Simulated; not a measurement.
# Single-molecule conductance on gold: PBE against measurement

How far is the PBE conductance of well-studied molecular junctions from what break junctions give?

Measured: STM break junctions of 1,4-benzenediamine between gold in solution at room temperature and 25 mV gave a most frequent conductance of 0.0064 ± 0.0004 G0 (Venkataraman et al., Nano Lett. (2006), arXiv:cond-mat/0603281). A mean conductance of 0.011 G0 was reported over several thousand break junctions of 1,4-benzenedithiol on gold, and other work gave 0.011 to 0.015 G0 (as cited in arXiv:0907.4674). Published conductances of hexanedithiol on gold spread over two decades, from 2 × 10⁻⁵ to 2 × 10⁻³ G0 (as collected in arXiv:0802.0629). Break junctions of 4,4'-bipyridine on gold show two conductance states, at 1.6 × 10⁻⁴ and 6 × 10⁻⁴ G0 (Quek et al., Nat. Nanotechnol. (2009), arXiv:0901.1139).

**Method.** Plane waves with PAW datasets, PBE, no spin-orbit coupling. The bridge and the tips are relaxed, the rest of the electrodes held; T(E) comes from matching to semi-infinite leads, and G is the program's own average at 300 K. Faces are 3×3 cells. The error column is the largest term of the program's estimate.

Results:

| junction | computed (G₀) | measured (G₀) | ratio to the nearest measured value | error term of G (%) |
| --- | --- | --- | --- | --- |
| 1,4-phenylene, amine ends; Au (111), adatom | 0.026 | 0.0064 | 4 | 41 |
| 1,4-phenylene, amine ends; Au (111), pyramid | 0.017 | 0.0064 | 2.7 | 134 |
| 1,4-phenylene, thiolate ends; Au (111), adatom | 0.54 | 0.011 to 0.015 | 36 | 29 |
| 1,4-phenylene, thiolate ends; Au (111), pyramid | 0.28 | 0.011 to 0.015 | 19 | 331 |
| (CH2)6, thiolate ends; Au (111), adatom | 0.0051 | 2.0e-5 to 0.002 | 2.6 | 283 |
| 4,4'-bipyridine; Au (111), adatom | 0.02 | 1.6e-4 to 6.0e-4 | 33 | 86 |
| 4,4'-bipyridine; Au (111), pyramid | 0.022 | 1.6e-4 to 6.0e-4 | 37 | 157 |

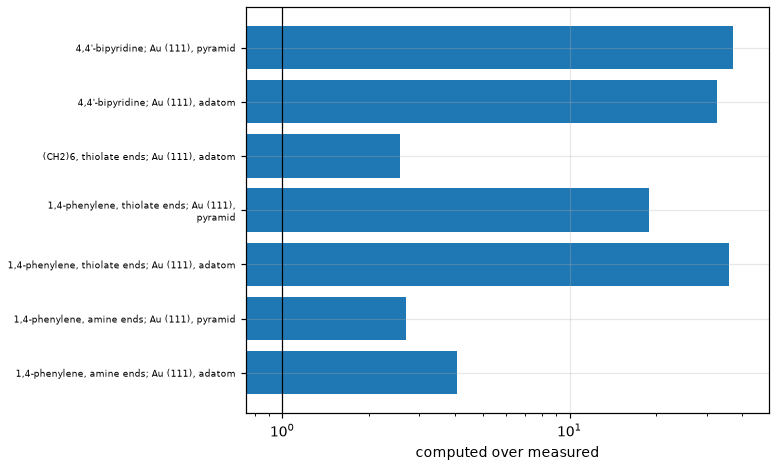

Ratio of computed to measured; the line marks agreement.

What this shows: The computed value lies above the measured one in 7 of 7 junctions, below it in 0; the ratio runs from 2.6 ((CH2)6, thiolate ends; Au (111), adatom) to 37 (4,4'-bipyridine; Au (111), pyramid), with a median of 19.

**Limits.** One built geometry a row, whose anchor torsions and contact lengths can move G severalfold; rows with an error term over 50 % are rough, and junctions over 400 %, saturated chains with a gauche kink, phenylene ethynylenes twisted by over 30°, acetylide ends, chain electrodes and runs without the program's own G are left out. Semilocal functionals put frontier levels too near the Fermi level, so values are too high as a rule, most of all where a resonance reaches the Fermi level. Measured values come from statistics over many junctions of unknown geometry. Runs on some systems are kept out of this data set and are not in the table, so it may lack members of the series.

Measured cost of this study's runs, whether or not they are used above (SCF, transmission and DOS, PBE, k-mesh 4×4×1, cutoff 420 eV), on shared hosts:

| formula | atoms | hardware | wall time |
| --- | --- | --- | --- |
| H4Au37C3N | 90 | 1 × NVIDIA GB200 (shared by up to 2 runs) with 16 threads of Arm Neoverse V2 | 3 min |
| H8Au89C6N2 | 105 | 1 × NVIDIA GB200 with 16 threads of Arm Neoverse V2 | 9 min |
| H2Au37C3S | 86 | 1 × NVIDIA GB200 (shared by up to 2 runs) with 16 threads of Arm Neoverse V2 | 3.1 min |
| H4Au89C6S2 | 101 | 1 × NVIDIA GB200 with 16 threads of Arm Neoverse V2 | 8.6 min |
| H12Au47C6S2 | 67 | 16 threads of AMD EPYC 7R43 (Zen 3) | 54 min |
| H4Au37C5N | 94 | 1 × NVIDIA GB200 with 16 threads of Arm Neoverse V2 | 8.2 min |
| H8Au89C10N2 | 109 | 1 × NVIDIA GB200 with 16 threads of Arm Neoverse V2 | 9.3 min |
